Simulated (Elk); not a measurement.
# Energy-loss spectra of HfMoC2 at finite momentum

What would EELS show for HfMoC2 at finite q?

Program: Elk 11.2.3 (patched build). Level of theory: DFT, PBEsol, all-electron APW+lo, Dirac cores, scalar-relativistic bands, RPA, finite momentum transfer. Results are calculated unless marked as measured.

## (1) The starting structure

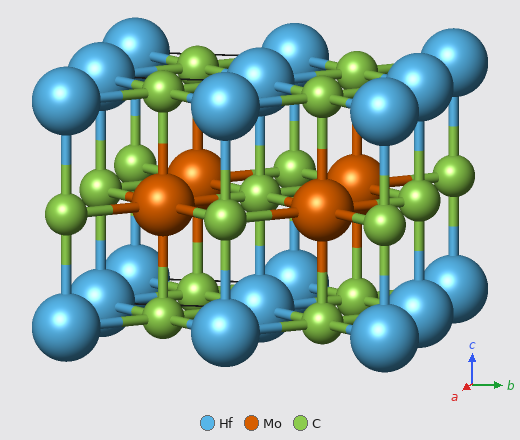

The cell as given, slightly off an axis (hafnium blue, molybdenum orange, carbon green). 2×2×1 cells are drawn. Some periodic images of atoms are drawn too.

Structure file:

```cif
data_structure
_symmetry_space_group_name_H-M 'P 1'
_symmetry_Int_Tables_number 1
_cell_length_a 3.1914
_cell_length_b 3.1914
_cell_length_c 4.4852
_cell_angle_alpha 90.000
_cell_angle_beta 90.000
_cell_angle_gamma 90.000
_cell_volume 45.68
loop_
_atom_site_label
_atom_site_type_symbol
_atom_site_fract_x
_atom_site_fract_y
_atom_site_fract_z
_atom_site_occupancy
Hf1 Hf 0.00000 0.00000 0.00000 1
Mo2 Mo 0.50000 0.50000 0.50000 1
C3 C 0.50000 0.50000 0.00000 1
C4 C 0.00000 0.00000 0.50000 1
```

## (2) Ground state

The self-consistent density comes first; it also tells whether there is a gap, which decides the occupations and the need for a Drude term.

This step: DFT, PBEsol, all-electron APW+lo, Dirac cores, scalar-relativistic bands, ground state (Elk 11.2.3 (patched build)).

elk.in reads:

```
tasks
  0
  120

xctype
  22

nempty
  14

lorbcnd
  .true.

rgkmax
  7.0

swidth
  0.0018375

maxscl
  100

epsengy
  1e-05

sppath
  './'

avec
  6.0309154178 0.0000000000 0.0000000000
  0.0000000000 6.0309154178 0.0000000000
  0.0000000000 0.0000000000 8.4757315840

atoms
  3
  'Hf.in'
  1
  0.0000000000 0.0000000000 0.0000000000   0.000 0.000 0.000
  'Mo.in'
  1
  0.5000000000 0.5000000000 0.5000000000   0.000 0.000 0.000
  'C.in'
  2
  0.5000000000 0.5000000000 0.0000000000   0.000 0.000 0.000
  0.0000000000 0.0000000000 0.5000000000   0.000 0.000 0.000

ngridk
  8 8 6

vkloff
  0.5000 0.5000 0.5000
```

Run with:

```bash
OMP_NUM_THREADS=2 elk
```

Numbers of over 12 decimals in the logs are rounded to 6 here.

Output:

```text
┌─────────────────────────┐
│ Elk code version 11.2.3 │
└─────────────────────────┘

All units are atomic (Hartree, Bohr, etc.)

┌─────────────────────────────────────────────────┐
│ Ground-state run starting from atomic densities │
└─────────────────────────────────────────────────┘

Lattice vectors :
   6.030915418       0.000000000       0.000000000
   0.000000000       6.030915418       0.000000000
   0.000000000       0.000000000       8.475731584

Reciprocal lattice vectors :
   1.041829452       0.000000000       0.000000000
[...]
interstitial                :    5.818993212
 muffin-tins (core leakage)
  species : 1 (Hf)
[...]
species : 2 (Mo)
[...]
species : 3 (C)
   atom 1                    :    4.769257816     (  0.1848665672E-04)
   atom 2                    :    4.722075609     (  0.1834750506E-04)
 total in muffin-tins        :    120.1810068
 total calculated charge     :    125.9991970
 total charge                :    126.0000000
 error                       :   0.8030262969E-03

┌──────────────────────────────┐
│ Self-consistent loop stopped │
└──────────────────────────────┘

Wrote STATE.OUT
[key lines of the parts left out:]
total energy                :     -19216.675494463
```

It took 37 s on 2 threads of Arm Neoverse V2, shared host; peak memory 0.12 GiB; 70 s of CPU time.

Read-outs, printed or worked out from the files:

```
total energy           : -19217 Ha
Fermi energy           : 12.40 eV
DOS at the Fermi level : 2.171 states/eV/cell
```

There are states at the Fermi level within the smearing, so the occupations stay smeared.

## (3) Loss at finite momentum

The inverse dielectric function at finite momentum is what electrons and inelastic X-rays measure.

This step: DFT, PBEsol, all-electron APW+lo, Dirac cores, scalar-relativistic bands, RPA, finite momentum transfer (Elk 11.2.3 (patched build)).

elk.in: that of step 2 with these lines changed.

```diff
@@ -1,4 +1,12 @@
 tasks
-  0
-  120
+  320
+
+fxctype
+  1
+
+gmaxrf
+  1.5
+
+vecql
+  0.1250000000 0.0000000000 0.0000000000
 
@@ -17,9 +25,7 @@
 swidth
-  0.0018375
+  0.0110248
 
-maxscl
-  100
-
-epsengy
-  1e-05
+wplot
+  400 100 0
+  0.0 1.10248
```

Run with:

```bash
OMP_NUM_THREADS=2 elk
```

Output:

```text
┌─────────────────────────────────┐
│ Elk code version 11.2.3 started │
└─────────────────────────────────┘

Info(readinput): the functional depends on the density's gradient
 muffin-tin radial points multiplied by    2.00000
 (not where nrmtscf is given)

┌────────────────────┐
│ Current task : 320 │
└────────────────────┘
Info(checkmt): changed muffin-tin radius of species 1 (Hf) from   2.8000 to   2.5491
Info(checkmt): changed muffin-tin radius of species 2 (Mo) from   2.6000 to   2.5688
Info(checkmt): changed muffin-tin radius of species 3 (C) from   1.8000 to   1.6191

Warning(linengy): could not find 2 linearisation energies in s.c. loop 1

Info(tddftlr):
 Dielectric tensor written to EPSILON_TDDFT.OUT
 Inverse written to EPSINV_TDDFT.OUT
 q-vector (lattice coordinates) :
  0.1250000000       0.000000000       0.000000000
 q-vector length :   0.1302286815

┌──────────────────┐
│ Elk code stopped │
└──────────────────┘
```

Elapsed: 4.2 min, on 2 threads; peak memory 0.08 GiB.

Numbers from this step:

| Property | Result |
| --- | --- |
| centre of weight of the strongest loss peak in the window | 24.57 eV |

|q| = 0.25 Å⁻¹. The momentum lies along (1.00, 0.00, 0.00); sum at mesh points, not converged in k. The loss function −Im 1/ε(q,E), q = 0.25 Å⁻¹ by energy loss; read off at these points:

```csv
energy loss (eV),"loss function −Im 1/ε(q,E), q = 0.25 Å⁻¹"
2.0,0.0564
4.0,0.0710
6.0,0.110
8.0,0.140
10.0,0.208
12.0,0.246
14.0,0.326
16.0,0.530
18.0,0.650
20.0,0.933
22.0,1.57
24.0,1.69
25.3,2.05
26.0,2.00
28.0,0.925
```

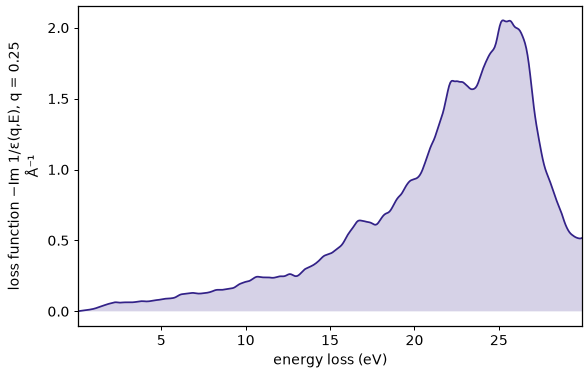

Loss function −Im 1/ε(q,E), q = 0.25 Å⁻¹ against energy loss.

The loss function −Im 1/ε(q,E), q = 0.25 Å⁻¹ has its highest peak at 25.3 eV.

## (4) Loss at larger momentum

elk.in: that of step 3 with these lines changed.

```diff
@@ -10,3 +10,3 @@
 vecql
-  0.1250000000 0.0000000000 0.0000000000
+  1.5000000000 0.0000000000 0.0000000000
 
@@ -29,3 +29,3 @@
   400 100 0
-  0.0 1.10248
+  0.0 1.46997
```

Run with:

```bash
OMP_NUM_THREADS=2 elk
```

Output:

```text
┌─────────────────────────────────┐
│ Elk code version 11.2.3 started │
└─────────────────────────────────┘

Info(readinput): the functional depends on the density's gradient
 muffin-tin radial points multiplied by    2.00000
 (not where nrmtscf is given)

┌────────────────────┐
│ Current task : 320 │
└────────────────────┘
Info(checkmt): changed muffin-tin radius of species 1 (Hf) from   2.8000 to   2.5491
Info(checkmt): changed muffin-tin radius of species 2 (Mo) from   2.6000 to   2.5688
Info(checkmt): changed muffin-tin radius of species 3 (C) from   1.8000 to   1.6191

Warning(linengy): could not find 2 linearisation energies in s.c. loop 1

Info(tddftlr):
 Dielectric tensor written to EPSILON_TDDFT.OUT
 Inverse written to EPSINV_TDDFT.OUT
 q-vector (lattice coordinates) :
   1.500000000       0.000000000       0.000000000
 q-vector length :    1.562744179

┌──────────────────┐
│ Elk code stopped │
└──────────────────┘
```

It took 4.1 min on 2 threads; peak memory 0.08 GiB; 8.3 min of CPU time.

|q| = 2.95 Å⁻¹. The momentum lies along (1.00, 0.00, 0.00); sum at mesh points, not converged in k. Loss function −Im 1/ε(q,E), q = 2.95 Å⁻¹ against energy loss; read off at these points:

```
energy loss (eV)  loss function −Im 1/ε(q,E), q = 2.95 Å⁻¹
             2.0                                   0.00950
             4.0                                    0.0305
             6.0                                    0.0517
             8.0                                    0.0676
            10.0                                    0.0610
            12.0                                    0.0951
            14.0                                    0.0973
            16.0                                     0.140
            18.0                                     0.170
            20.0                                     0.133
            22.0                                     0.158
            24.0                                     0.149
            26.0                                     0.166
            26.4                                     0.171
            28.0                                     0.158
            30.0                                     0.168
            32.0                                     0.180
            34.0                                     0.249
            35.0                                     0.289
            36.0                                     0.271
            38.0                                     0.288
```

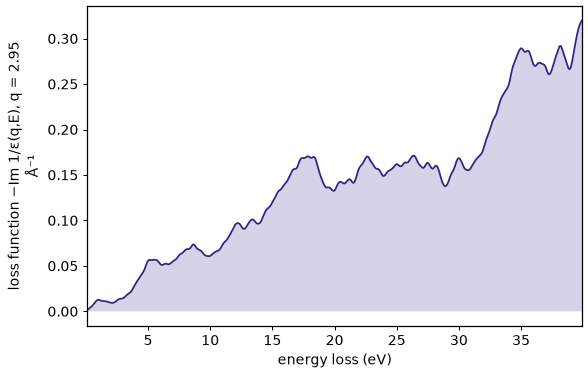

Loss function −Im 1/ε(q,E), q = 2.95 Å⁻¹ against energy loss.

The most distinct maxima of the loss function −Im 1/ε(q,E), q = 2.95 Å⁻¹ lie at 17.9, 26.4, 35.0 and 38.2 eV, the highest at 38.2 eV. 

## (5) Outcome

| Quantity | Value |
| --- | --- |
| centre of weight of the strongest loss peak in the window (loss at finite momentum, q = 0.25 per Å) | 24.6 eV |

In words: At q = 0.25 Å⁻¹ the loss function has distinct maxima near 25.2 eV. Heights and fine structure depend on the k-mesh and the broadening typed. Spin-orbit coupling is left out although heavy atoms are present. The window ends at 30 eV, and stronger loss can lie above it. Besides steps told in other documents, this task had 1 run with a known fault of program or setting; those not told in a step above aren't shown.

[Machine, clock and banner lines and Python warnings are left out of the logs.]

[Logs are printed without paths, hosts, clocks, repeated set-up lines and the standing remarks that a program may print on its own settings, such as how far it seeks lower states.]

[Hosts, paths, dates, database ids (printed as entryN), source tags and the programs' standing remarks are cut or masked in the printed files.]
